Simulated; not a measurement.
**EuClF: parallel and opposed starts**

Aim: find out whether EuClF carries moments, and which collinear order costs least.

Calculated with an electronic-structure code; PBE with U = 4.8 eV on Eu f; plane-wave spin-polarised DFT, collinear, default PAW files, self-consistent single point.

### 1. Starting point

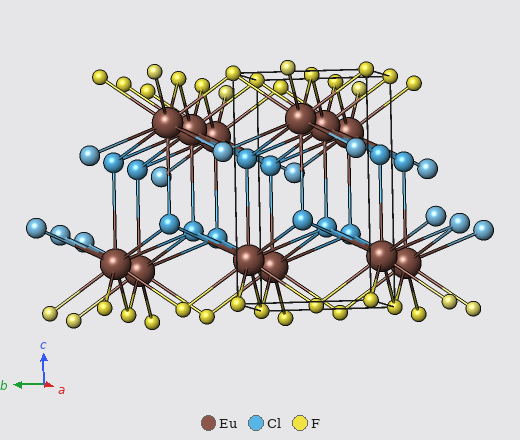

Start, viewed from a free direction; europium brown, chlorine blue, fluorine yellow. 2×2×1 cells are drawn. Some periodic images of atoms are drawn too.

As a file:

```cif
data_structure
_symmetry_space_group_name_H-M 'P4/nmm:1'
_symmetry_Int_Tables_number 129
_cell_length_a 4.0837
_cell_length_b 4.0837
_cell_length_c 6.9785
_cell_angle_alpha 90.000
_cell_angle_beta 90.000
_cell_angle_gamma 90.000
_cell_volume 116.38
loop_
_atom_site_label
_atom_site_type_symbol
_atom_site_symmetry_multiplicity
_atom_site_Wyckoff_symbol
_atom_site_fract_x
_atom_site_fract_y
_atom_site_fract_z
_atom_site_occupancy
Eu1 Eu 2 c 0.00000 0.50000 0.79402 1
Cl1 Cl 2 c 0.00000 0.50000 0.35500 1
F1 F 2 a 0.00000 0.00000 0.00000 1
```

### 2. Start 1: ferro ++

The first start has every moment pointing the same way.

The input, input.yaml:

```yaml
crystal:
  lattice:
    - [4.08367072, 0.0, 0.0]
    - [0.0, 4.08367072, 0.0]
    - [0.0, 0.0, 6.97853229]
  atoms:
    - { symbol: Eu, position: [0.0, 0.5, 0.79401802], spin: 7.0 }
    - { symbol: Eu, position: [0.5, 0.0, 0.20598198], spin: 7.0 }
    - { symbol: Cl, position: [0.0, 0.5, 0.35500378] }
    - { symbol: Cl, position: [0.5, 0.0, 0.64499622] }
    - { symbol: F, position: [0.0, 0.0, 0.0] }
    - { symbol: F, position: [0.5, 0.5, 0.0] }
magnetization:
  spin_polarized: true
kpoints:
  mp_grid: { grid: [6, 6, 4] }
hamiltonian:
  xc: pbe
  hubbard: { sites: [{ species: Eu, l: f, u_eff: 4.8 }] }
scf:
  occupations: { method: fermi_dirac, width: 0.1 }
checkpoint:
  write: ground.run
  compress: false
  write_wavefunctions: false
  write_every: 100000
```

On the command line:

```console
> dft run input.yaml --threads 8 --pin off --max-ram 15360MiB --backend cpu --events-out ev --progress --plain --runs-dir out
```

Numbers of over 12 decimals in the logs are rounded to 6 here.

What it wrote:

```text
Eu: projections on atomic orbitals take those of the free atom [Kr 4d10] 4f7 5s2 5p6 5d0 6s2, of charge +0.00 (hamiltonian.pseudopotentials.projection_atoms); the dataset's partial waves leave at most 1.0e-3 of an orbital's norm unspanned inside its sphere
Cl: projections on atomic orbitals take those of the free atom [Ne] 3s2 3p5, of charge +0.00 (hamiltonian.pseudopotentials.projection_atoms); the dataset's partial waves leave at most 2.1e-7 of an orbital's norm unspanned inside its sphere
F: projections on atomic orbitals take those of the free atom [He] 2s2 2p5, of charge +0.00 (hamiltonian.pseudopotentials.projection_atoms); the dataset's partial waves leave at most 1.6e-8 of an orbital's norm unspanned inside its sphere
Engine: dft, x86_64-unknown-linux-gnu
Pseudopotentials: kind: paw
Pseudopotential: Eu, paw, valence charge 17, recommended cutoff 420 eV (normal), Eu.paw
Pseudopotential: Cl, paw, valence charge 7, recommended cutoff 420 eV (normal), Cl.paw
Pseudopotential: F, paw, valence charge 7, recommended cutoff 420 eV (normal), F.paw
Functional definition: PBE
  parameter kappa = 0.804
  parameter beta = 0.066725
  exchange = pbe_x(kappa = kappa, mu = beta*pi^2/3)
  correlation = pbe_c(beta = beta)
Crystal: 6 atoms, lattice volume = 116.377 Å³
Basis set: ecut = 420 eV, 2303 PW (Γ)
Bands: 49, of which v1, the nominal top of the filled ones, is band 31 counted from 1 (30 counted from 0)
Symmetry: 16 space group operations
Space group: P4/nmm (ITA 129), of the structure as read, at distance tolerance 4.9e-5 Å
Magnetic group: BNS 129.411 (UNI 1071), of the structure as read, at distance tolerance 4.9e-5 Å
k-points: 30 of 144
Non-local potential: Eu, projectors of the file, l = 0: 3, l = 1: 2, l = 2: 2, l = 3: 3
Non-local potential: Cl, projectors of the file, l = 0: 2, l = 1: 2, l = 2: 2
Non-local potential: F, projectors of the file, l = 0: 2, l = 1: 2, l = 2: 1
PAW form: soft (Blöchl's): semilocal exchange-correlation on the pseudo side does not see the compensation charge
PAW one-centre angular grid: Eu, 590 points (default); XC on 64 Gauss nodes
PAW one-centre angular grid: Cl, 110 points (default); XC on 64 Gauss nodes
PAW one-centre angular grid: F, 110 points (default); XC on 64 Gauss nodes
Initial density: superposition of atomic densities (chi_scale 0.1, normalization cell, long waves kept whole (reshape's long-wave potential 1.12 eV rms))
Initial wavefunctions: pseudopotential atomic-orbital guess
Functional: x = pbe(κ = 0.804, μ = 0.219515), c = pbe(β = 0.066725)
SCF iter   1: F=—  HF=-21318.528781 eV  |F-HF|=—  |Δ(HF+E_count)|=         —  Δρ=5.86e-2 (↑5.86e-2 ↓3.53e-2)  dr2=7.20e0  dr2_m=1.14e0  M=13.955 μB ∫|m|=14.056 μB  β_m=0.30  ethr=3.10e-3  ⟨swp⟩=6.2  Hψ=11724  notcnv=0  defer=22
preconditioner: auto → Kerker (q_TF=auto, 2.456 Å⁻¹)  [metal: Δε(μ)=0.087 eV  Ē_g=14.877 eV  σ=0.100 eV  W_gap=0.21  n_scr=36 (ndim 8)  ℏωp=26.2 eV  f_vac=0.000  D(μ)=0.44/eV (n_scr^D=0)]
spin=Collinear: Kerker preconditioning applied to the charge; magnetization (m = ρ↑ − ρ↓) channel mixes plain (no charge-response kernel on spin).
SCF iter   2: F=—  HF=-21319.164947 eV  |F-HF|=—  |Δ(HF+E_count)|=   6.36e-1  Δρ=3.83e-2 (↑3.83e-2 ↓2.47e-2)  dr2=4.02e0  dr2_m=5.05e-1  M=13.987 μB ∫|m|=14.100 μB  β_m=0.53  ethr=3.10e-3  ⟨swp⟩=3.3  Hψ=6183  notcnv=0
SCF iter   3: F=—  HF=-21321.436282 eV  |F-HF|=—  |Δ(HF+E_count)|=    2.27e0  Δρ=1.52e-2 (↑1.52e-2 ↓8.10e-3)  dr2=1.06e0  dr2_m=4.47e-2  M=14.000 μB ∫|m|=14.162 μB  β_m=0.63  ethr=3.10e-3  ⟨swp⟩=3.0  Hψ=7612  notcnv=0  defer=1
SCF iter   4: F=—  HF=-21321.592684 eV  |F-HF|=—  |Δ(HF+E_count)|=   1.56e-1  Δρ=5.62e-3 (↑5.62e-3 ↓4.13e-3)  dr2=2.18e-1  dr2_m=8.27e-3  M=14.000 μB ∫|m|=14.155 μB  β_m=0.78  ethr=1.70e-3  ⟨swp⟩=3.8  Hψ=7713  notcnv=0
SCF iter   5: F=—  HF=-21321.622885 eV  |F-HF|=—  |Δ(HF+E_count)|=   3.02e-2  Δρ=1.96e-3 (↑1.96e-3 ↓1.87e-3)  dr2=8.77e-2  dr2_m=1.66e-4  M=14.000 μB ∫|m|=14.148 μB  β_m=0.89  ethr=3.51e-4  ⟨swp⟩=2.3  Hψ=4791  notcnv=0
SCF iter   6: F=—  HF=-21321.609529 eV  |F-HF|=—  |Δ(HF+E_count)|=   1.34e-2  Δρ=1.27e-3 (↑1.27e-3 ↓7.35e-4)  dr2=1.53e-2  dr2_m=2.28e-4  M=14.000 μB ∫|m|=14.146 μB  β_m=0.95  ethr=1.42e-4  ⟨swp⟩=3.1  Hψ=5661  notcnv=0
SCF iter   7: F=—  HF=-21321.607263 eV  |F-HF|=—  |Δ(HF+E_count)|=   2.27e-3  Δρ=6.31e-4 (↑6.31e-4 ↓5.29e-4)  dr2=3.32e-3  dr2_m=2.46e-5  M=14.000 μB ∫|m|=14.147 μB  β_m=0.97  ethr=2.46e-5  ⟨swp⟩=2.8  Hψ=5188  notcnv=0
SCF iter   8: F=—  HF=-21321.607446 eV  |F-HF|=—  |Δ(HF+E_count)|=   1.83e-4  Δρ=6.09e-4 (↑6.09e-4 ↓5.62e-4)  dr2=1.41e-3  dr2_m=6.52e-6  M=14.000 μB ∫|m|=14.148 μB  β_m=0.88  ethr=5.35e-6  ⟨swp⟩=2.0  Hψ=4381  notcnv=0
SCF iter   9: F=—  HF=-21321.607268 eV  |F-HF|=—  |Δ(HF+E_count)|=   1.78e-4  Δρ=1.95e-4 (↑1.95e-4 ↓1.76e-4)  dr2=9.82e-5  dr2_m=1.48e-6  M=14.000 μB ∫|m|=14.148 μB  β_m=0.90  ethr=2.28e-6  ⟨swp⟩=2.0  Hψ=4243  notcnv=0
SCF iter  10: F=—  HF=-21321.607375 eV  |F-HF|=—  |Δ(HF+E_count)|=   1.07e-4  Δρ=7.24e-5 (↑7.24e-5 ↓4.11e-5)  dr2=1.50e-5  dr2_m=8.07e-7  M=14.000 μB ∫|m|=14.148 μB  β_m=0.95  ethr=1.58e-7  ⟨swp⟩=2.0  Hψ=4676  notcnv=0
Initial density: handed on by an earlier stage of this run
iter 1 solved again at ethr=4.37e-8 eV; its pass at ethr=1.61e-6 eV (dr2=2.71e-5 eV) is discarded
SCF iter   1: F=—  HF=-21321.607377 eV  |F-HF|=—  |Δ(HF+E_count)|=         —  Δρ=7.54e-5 (↑7.54e-5 ↓4.10e-5)  dr2=1.57e-5  dr2_m=8.95e-7  M=14.000 μB ∫|m|=14.148 μB  ethr=4.37e-8  ⟨swp⟩=2.2  Hψ=21069  notcnv=0
iteration 1: the SCF starts in the orbital order of the open f shells that the search before it chose, by its bands or by converging an SCF in each of two, with that order's moments; no other order was found more than 0.2 meV higher (one found slightly lower counts as degenerate)
preconditioner: auto → Resta (q_TF=auto, 2.456 Å⁻¹)  ε∞=4.0  [insulator: Δε(μ)=2.748 eV  Ē_g=15.206 eV  σ=0.100 eV  W_gap=1.00  n_scr=36 (ndim 8)  ℏωp=26.2 eV  f_vac=0.012  D(μ)=0.00/eV (n_scr^D=0)  ε∞_Penn≈4.0]
spin=Collinear: Resta preconditioning applied to the charge; magnetization (m = ρ↑ − ρ↓) channel mixes plain (no charge-response kernel on spin).
SCF iter   2: F=—  HF=-21321.607404 eV  |F-HF|=—  |Δ(HF+E_count)|=   2.68e-5  Δρ=9.42e-5 (↑9.42e-5 ↓2.72e-5)  dr2=1.50e-5  dr2_m=1.59e-6  M=14.000 μB ∫|m|=14.148 μB  β_m=0.30  ethr=2.54e-8  ⟨swp⟩=2.0  Hψ=4800  notcnv=0
SCF iter   3: F=—  HF=-21321.607398 eV  |F-HF|=—  |Δ(HF+E_count)|=   5.93e-6  Δρ=2.86e-5 (↑2.86e-5 ↓1.42e-5)  dr2=2.53e-6  dr2_m=8.81e-8  M=14.000 μB ∫|m|=14.148 μB  β_m=0.35  ethr=2.41e-8  ⟨swp⟩=2.1  Hψ=3576  notcnv=0
SCF iter   4: F=—  HF=-21321.607397 eV  |F-HF|=—  |Δ(HF+E_count)|=   6.73e-7  Δρ=7.18e-6 (↑6.16e-6 ↓7.18e-6)  dr2=2.99e-7  dr2_m=2.68e-9  M=14.000 μB ∫|m|=14.148 μB  β_m=0.56  ethr=4.09e-9  ⟨swp⟩=2.1  Hψ=4130  notcnv=0
SCF iter   5: F=-21321.607397 eV  HF=-21321.607397 eV  |F-HF|=9.58e-9  |Δ(HF+E_count)|=   4.65e-8  Δρ=2.50e-6 (↑2.50e-6 ↓1.82e-6)  dr2=1.67e-8  dr2_m=1.53e-9  M=14.000 μB ∫|m|=14.148 μB  ethr=1.61e-10  ⟨swp⟩=5.8  Hψ=10617  notcnv=0
SCF 1 converged in 5 iterations: F = -21321.607397 eV  dr2 = 1.67e-8
  greatest PAW one-centre occupation: 1.000 electrons in one spin orbital (limit 2), on the Eu atom at site 1 (counted from 0), in its partial waves of l = 0
SCF converged after 15 iterations (10 of them in the search for the orbital order of the open f shells)
Magnetization: 14.0000 μB (38.0000 up, 24.0000 down)
Absolute magnetization: 14.1482 μB (∫|ρ↑−ρ↓|, with the PAW one-centre terms)
Spin contamination: 0.0116 ħ² per cell (⟨S²⟩ above its minimum at these occupations)
Per-site moments (μB) at R_I (Å): [(6.750027, 1.030041), (6.750027, 1.030041), (-0.013195, 1.263766), (-0.013195, 1.263766), (-0.0083397, 1.030041), (-0.0083397, 1.030041)]
Free energy (F): -21321.607397 eV
Harris-Foulkes:  -21321.607397 eV  (|F-HF|=9.58e-9)
Internal energy: -21321.607396 eV  (E = F + TS)
E sigma→0 (E₀):  -21321.607397 eV
Entropy (-TS):   -0.000001 eV (-0.000 meV/atom)
Fermi energy:    10.663445 eV
--- Per-component energies (eV) ---
  E_band       = -59.628425
  E_kinetic    = 1437.653822
  E_local      = -5881.061573  (includes V_loc(G=0)·N_el)
  E_nonlocal   = 1171.529415
  E_hartree    = 2343.410773
  E_xc         = -729.173708
  E_vxc        = -855.621540  (∫ρ·V_xc dr)
  E_hubbard    = 0.166798  (on-site DFT+U / exact-exchange correction)
  E_vhub       = -33.285144  (the Hubbard potential's part of the band-sum identity)
  E_paw        = -14506.909999  (= ΣΔE_a)
  E_vpaw       = -585.668259  (= ΣTr[D̂ρ^β])
  E_aug_tail   = 0.004342  (compensation charges beyond the density's cutoff)
  E_ewald      = -5157.227265
  E_smearing   = -0.000001  (= −TS)
  E_closure    = 0.000000  (closes the sum)
  Σ components = -21321.607397   (vs F -21321.607397, Δ=0.00e0)
--- Band table (eV; the first three rows and the last of 60) ---
  k-point 0 ↑: bands = [... 27 lower, 8.8027, 8.8264, 8.8327, 8.8457, 8.8554, 8.8554, 8.8659, 8.9208, ... 14 higher]
  k-point 1 ↑: bands = [... 27 lower, 8.8183, 8.8194, 8.8316, 8.8368, 8.8615, 8.8638, 8.8638, 8.9143, ... 14 higher]
  k-point 2 ↑: bands = [... 27 lower, 8.8297, 8.8306, 8.8368, 8.8368, 8.8558, 8.8747, 8.8747, 8.9176, ... 14 higher]
  k-point 29 ↓: bands = [... 27 lower, 15.1927, 15.8907, 15.8907, 16.2462, 16.2462, 16.6268, 16.6268, 17.5115, ... 14 higher]
Occupation matrices written to <dir>
```

Run time: 11 s. Hardware: 8 threads of AMD EPYC 7R43, shared host; peak memory 0.79 GiB.

Reading the cycles: dr2 is the Hartree energy of the density residual (eV), the measure of convergence; HF is the Harris–Foulkes estimate of the energy, which meets the free energy F at convergence.

Site moment by atom:

| atom | site moment (μB) |
| --- | --- |
| Eu1 | 6.75 |
| Eu2 | 6.75 |
| Cl3 | -0.01 |
| Cl4 | -0.01 |
| F5 | -0.01 |
| F6 | -0.01 |

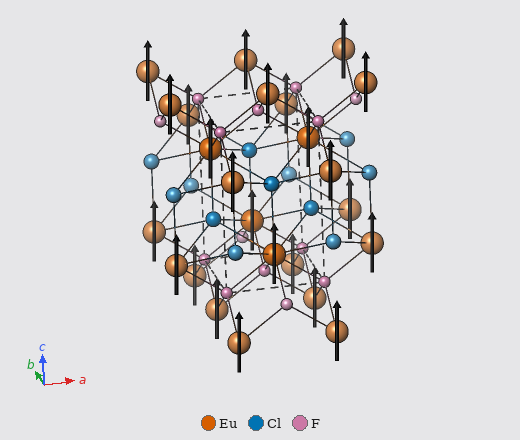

Site moment as arrows, the longest 6.75 μB. Up and down stand for the sign. Arrows give size and sign along the axis of quantisation, drawn up and down the page. Some periodic images of atoms are drawn too.

The run ends ferromagnetic, with moments up to 6.75 μB.

### 3. Order 2, typed as antiferro +−

Now an order with opposed moments, at the same cutoff and smearing.

input.yaml, as its differences from that of step 2:

```diff
@@ -7,3 +7,3 @@
     - { symbol: Eu, position: [0.0, 0.5, 0.79401802], spin: 7.0 }
-    - { symbol: Eu, position: [0.5, 0.0, 0.20598198], spin: 7.0 }
+    - { symbol: Eu, position: [0.5, 0.0, 0.20598198], spin: -7.0 }
     - { symbol: Cl, position: [0.0, 0.5, 0.35500378] }
```

What it wrote:

```text
[...]
Crystal: 6 atoms, lattice volume = 116.377 Å³
Basis set: ecut = 420 eV, 2303 PW (Γ)
Bands: 49, of which v1, the nominal top of the filled ones, is band 31 counted from 1 (30 counted from 0)
Symmetry: 8 space group operations
[...]
k-points: 30 of 144 (time reversal used)
[...]
Starting magnetic order: antiferromagnet; an inversion exchanges its spin sublattices: spin-degenerate at every k-point
[...]
SCF iter   1: F=—  HF=-21318.540351 eV  |F-HF|=—  |Δ(HF+E_count)|=         —  Δρ=4.83e-2 (↑4.83e-2 ↓4.82e-2)  dr2=7.20e0  dr2_m=1.14e0  M=0.000 μB ∫|m|=13.983 μB  β_m=0.30  ethr=3.10e-3  ⟨swp⟩=6.6  Hψ=12103  notcnv=0  defer=7
[...]
SCF iter   6: F=-21321.607852 eV  HF=-21321.607852 eV  |F-HF|=9.83e-9  |Δ(HF+E_count)|=   5.93e-8  Δρ=2.31e-6 (↑2.31e-6 ↓2.25e-6)  dr2=1.84e-8  dr2_m=2.29e-10  M=-0.000 μB ∫|m|=14.114 μB  ethr=1.61e-10  ⟨swp⟩=6.5  Hψ=9699  notcnv=0
SCF 1 converged in 6 iterations: F = -21321.607852 eV  dr2 = 1.84e-8
[...]
SCF converged after 14 iterations (8 of them in the search for the orbital order of the open f shells)
Magnetization: -0.0000 μB (31.0000 up, 31.0000 down)
Absolute magnetization: 14.1151 μB (∫|ρ↑−ρ↓|, with the PAW one-centre terms)
[...]
Per-site moments (μB) at R_I (Å): [(6.749818, 1.030041), (-6.749821, 1.030041), (0.00649634, 1.263766), (-0.00649602, 1.263766), (4.2022784663991896e-8, 1.030041), (4.2022784357116015e-8, 1.030041)]
Free energy (F): -21321.607852 eV
[...]
Internal energy: -21321.607851 eV  (E = F + TS)
E sigma→0 (E₀):  -21321.607851 eV
Entropy (-TS):   -0.000000 eV (-0.000 meV/atom)
Fermi energy:    10.717929 eV
[...]
--- Band table (eV; the first three rows and the last of 60) ---
  k-point 0 ↑: bands = [... 27 lower, 8.8590, 8.8590, 8.9179, 8.9179, 11.8960, 12.4961, 13.4466, 13.7681, ... 14 higher]
  k-point 1 ↑: bands = [... 27 lower, 8.8593, 8.8593, 8.9176, 8.9176, 12.0959, 12.9261, 13.4309, 13.8076, ... 14 higher]
  k-point 2 ↑: bands = [... 27 lower, 8.8596, 8.8596, 8.9173, 8.9173, 12.4754, 12.9279, 13.5356, 13.9388, ... 14 higher]
  k-point 29 ↓: bands = [... 27 lower, 8.8273, 8.8273, 8.8555, 8.9796, 14.3626, 14.6109, 14.6109, 14.8377, ... 14 higher]
Occupation matrices written to <dir>
```

The job ended after 13 s (8 threads; peak memory 0.8 GiB; 74 s of CPU time).

Site moment by atom:

```csv
atom,site moment (μB)
Eu1,6.75
Eu2,-6.75
Cl3,0.01
Cl4,-0.01
F5,0.00
F6,0.00
```

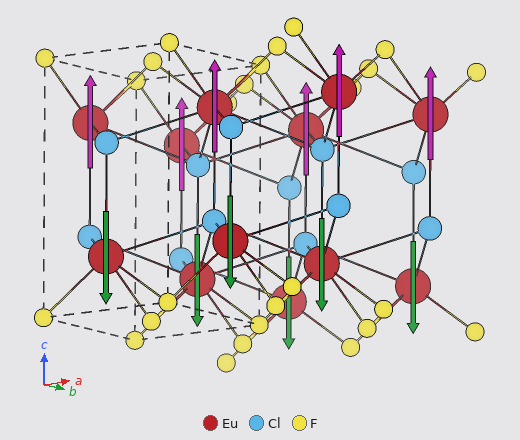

Site moment as arrows, the longest 6.75 μB. Up and down stand for the sign. Arrows give size and sign along the axis of quantisation, drawn up and down the page. The two directions have two colours. 2×2×1 cells are drawn. Some periodic images of atoms are drawn too.

The run ends antiferromagnetic, with moments up to 6.75 μB, 0.0757 meV an atom below the first run in free energy.

### 4. Order 3, typed as antiferro q=(0,0,1/2) +−+−

Wavevectors q are in fractions of the reciprocal vectors of the first cell as typed.

This order needs a doubled cell of 12 atoms.

input.yaml, the sections that differ from step 3:

```yaml
crystal:
  lattice:
    - [4.08367072, 0.0, 0.0]
    - [0.0, 4.08367072, 0.0]
    - [0.0, 0.0, 13.95706458]
  atoms:
    - { symbol: Eu, position: [0.0, 0.5, 0.39700901], spin: 7.0 }
    - { symbol: Eu, position: [0.0, 0.5, 0.89700901], spin: -7.0 }
    - { symbol: Eu, position: [0.5, 0.0, 0.10299099], spin: 7.0 }
    - { symbol: Eu, position: [0.5, 0.0, 0.60299099], spin: -7.0 }
    - { symbol: Cl, position: [0.0, 0.5, 0.17750189] }
    - { symbol: Cl, position: [0.0, 0.5, 0.67750189] }
    - { symbol: Cl, position: [0.5, 0.0, 0.32249811] }
    - { symbol: Cl, position: [0.5, 0.0, 0.82249811] }
    - { symbol: F, position: [0.0, 0.0, 0.0] }
    - { symbol: F, position: [0.0, 0.0, 0.5] }
    - { symbol: F, position: [0.5, 0.5, 0.0] }
    - { symbol: F, position: [0.5, 0.5, 0.5] }
kpoints:
  mp_grid: { grid: [6, 6, 2] }
# magnetization, hamiltonian, scf, checkpoint: as in step 3
```

What it wrote:

```text
[...]
Crystal: 12 atoms, lattice volume = 232.753 Å³
Basis set: ecut = 420 eV, 4567 PW (Γ)
Bands: 94, of which v1, the nominal top of the filled ones, is band 62 counted from 1 (61 counted from 0)
Symmetry: 16 space group operations
[...]
k-points: 20 of 72
[...]
k-point 1 ↑: bands = [... 58 lower, 8.9187, 8.9187, 8.9463, 8.9463, 12.0323, 12.1802, 12.7928, 13.0854, ... 28 higher]
  k-point 2 ↑: bands = [... 58 lower, 8.9062, 8.9319, 8.9332, 8.9382, 12.3907, 12.9136, 13.1118, 13.1511, ... 28 higher]
  k-point 19 ↓: bands = [... 58 lower, 8.8602, 8.8602, 8.9792, 8.9792, 14.0736, 14.0736, 14.4704, 14.4704, ... 28 higher]
Occupation matrices written to <dir>
[key lines of the parts left out:]
SCF converged after 15 iterations (10 of them in the search for the orbital order of the open f shells)
Magnetization: -0.0000 μB (62.0000 up, 62.0000 down)
Free energy (F): -42643.216346 eV
Fermi energy:    10.715093 eV
```

Wall time 30 s (8 threads); peak memory 1.6 GiB; 2.9 min of CPU time.

Site moment by atom:

```
atom  site moment (μB)
 Eu1              6.75
 Eu2             -6.75
 Eu3              6.75
 Eu4             -6.75
 Cl5             -0.01
 Cl6              0.01
 Cl7             -0.01
 Cl8              0.01
  F9              0.00
 F10              0.00
 F11              0.00
 F12              0.00
```

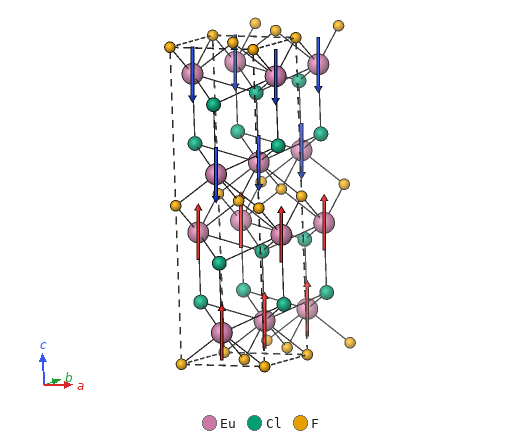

Site moment as arrows, the longest 6.75 μB. Up and down stand for the sign. Arrows give size and sign along the axis of quantisation, drawn up and down the page. The two directions have two colours. 1×2×1 cells are drawn. Some periodic images of atoms are drawn too.

The run ends antiferromagnetic, with moments up to 6.75 μB, 0.129 meV an atom below the first run in free energy.

[end of part 1 of 2]

[Logs and program files are shortened in this print: banners, set-up blocks, solver, clock and traceback lines can be left out without a mark of their own.]

[Logs are printed without paths, hosts, clocks, repeated set-up lines and the standing remarks that a program may print on its own settings, such as how far it seeks lower states.]

[Hosts, paths, dates, database ids (printed as entryN), source tags and the programs' standing remarks are cut or masked in the printed files.]

[Where a cell is said to come from a database of computed structures, the database is the Materials Project.]
